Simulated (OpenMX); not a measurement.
# Ba: 7 runs along one coordinate

System: Ba (Im-3m, 1 atom in the cell).
Method: Kohn-Sham DFT of a periodic cell, PBE, OpenMX 2013 PBE set, no spin polarisation (OpenMX 3.8.5).

The 7 runs differ only in the geometry, by an even scaling of the cell at fixed fractional positions. The structure derives from an entry of the Crystallography Open Database.

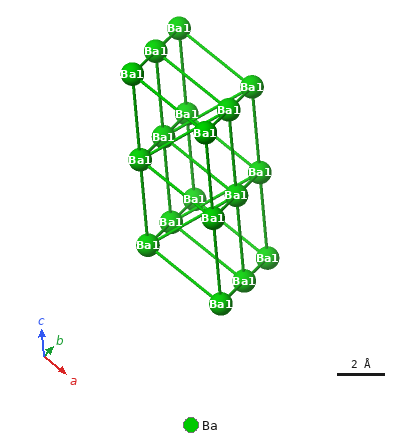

Figure 1. The structure of run 4 (ball-and-stick view of the cell of the calculation, repeated 1 × 2 × 2, seen slightly off an axis; atoms are numbered from 1 in the order of the input).

**Input of run 4**
```
System.CurrrentDirectory             ./
System.Name                          Ba
DATA.PATH                            ./DFT_DATA13
level.of.stdout                      1
level.of.fileout                     1
Species.Number                       1
<Definition.of.Atomic.Species
  Ba  Ba10.0-s3p2d2          Ba_PBE13
Definition.of.Atomic.Species>

Atoms.Number                         1
Atoms.SpeciesAndCoordinates.Unit     FRAC
<Atoms.SpeciesAndCoordinates
    1  Ba    0.0000000000    0.0000000000    0.0000000000   5.000  5.000
Atoms.SpeciesAndCoordinates>

Atoms.UnitVectors.Unit               Ang
<Atoms.UnitVectors
    -2.5065000000    2.5065000000    2.5065000000
     2.5065000000   -2.5065000000    2.5065000000
     2.5065000000    2.5065000000   -2.5065000000
Atoms.UnitVectors>

scf.XcType                           GGA-PBE
scf.SpinPolarization                 off
scf.ElectronicTemperature            580.226
scf.energycutoff                     260.0
scf.maxIter                          100
scf.EigenvalueSolver                 band
scf.Kgrid                            9 9 9
scf.Mixing.Type                      rmm-diisk
scf.Init.Mixing.Weight               0.05
scf.Min.Mixing.Weight                0.001
scf.Max.Mixing.Weight                0.3
scf.Mixing.History                   25
scf.Mixing.StartPulay                8
scf.criterion                        1.0e-8
scf.stress.tensor                    on
MD.Type                              nomd
```

Command:
```bash
openmx Ba.dat -nt 1 > Ba.std
```

Run 5 has the same physical settings and fractional positions; its lattice vectors (Å) are:
```
  -2.523100    2.523100    2.523100
   2.523100   -2.523100    2.523100
   2.523100    2.523100   -2.523100
```

**Results, with one run withheld**

| run | volume per atom (Å³) | free energy per atom, from the lowest run given (meV) |
| --- | --- | --- |
| 1 | 59.209 | 11.87 |
| 2 | 60.469 | 6.07 |
| 3 | 61.729 | 2.44 |
| 4 | 62.989 | 0.20 |
| 5 | 64.249 | ? |
| 6 | 65.508 | 0.00 |
| 7 | 66.768 | 2.00 |

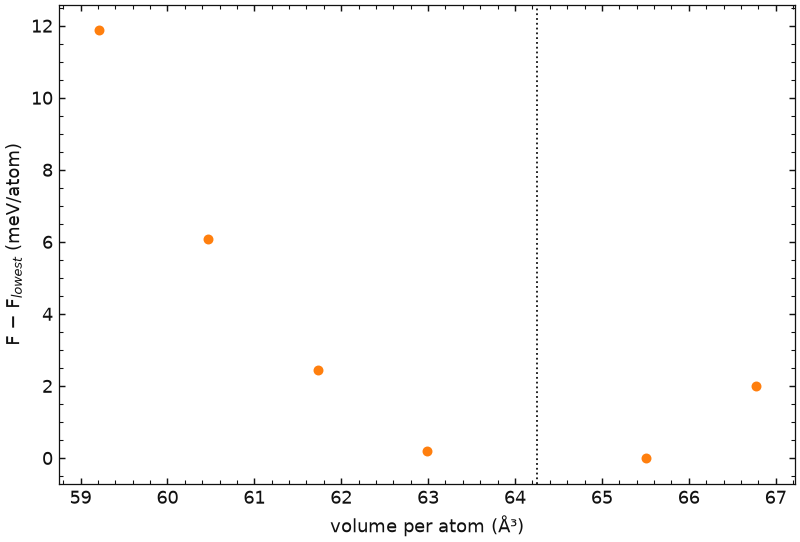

Figure 2. Free energy per atom of the runs given; the dotted line marks run 5.

Estimate the energy of run 5 from the others.

A cubic polynomial in V^(−2/3) (the Birch–Murnaghan form), fitted to the 6 runs given, misses them by at most 0.13 meV per atom. With x = V^(−2/3) − 0.06337 Å⁻², it reads F = 0.54401 + 2117.4 x + 1.0127e+06 x² − 2.5678e+06 x³ (meV per atom). At run 5 it gives −0.56 meV per atom, and the run itself gives −0.56. The fit has its minimum at 64.264 Å³ per atom, where V d²F/dV² gives 8.79 GPa: the bulk modulus at this level, since symmetry fixes the shape and the positions.

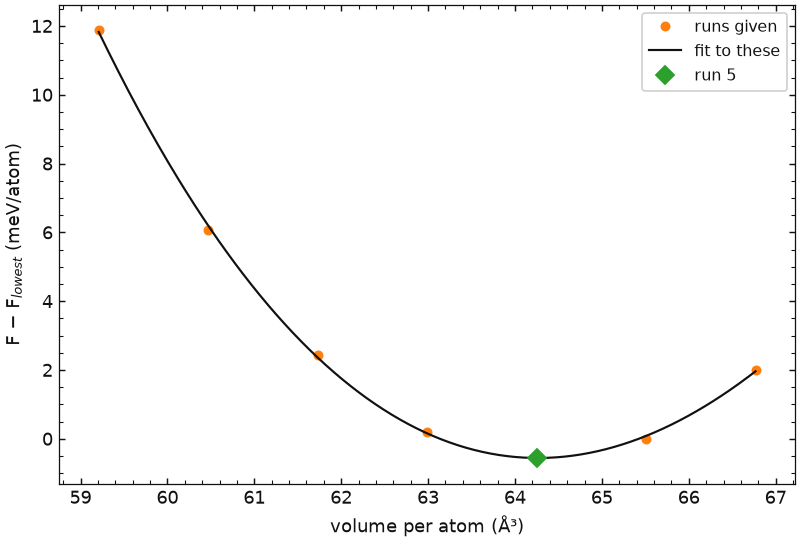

Figure 3. The fit and the withheld run.

**Some lines of the output (run 5)**
```
[...]
  Cell_Volume =    433.570571855357 (Bohr^3)
        Total energy (Hartree) at MD = 1
   kloop=0
   kloop=1
   kloop=364
```

Notes: With a small basis of atomic orbitals these values can differ much from converged plane-wave results.

Timing: 7 timed runs behind this (PBE single point) took 68 to 90 s of wall time each (median 72 s), on one thread of Intel Xeon Platinum 8259CL (Skylake/Cascade Lake). The hosts were shared with other jobs, which can slow a run.
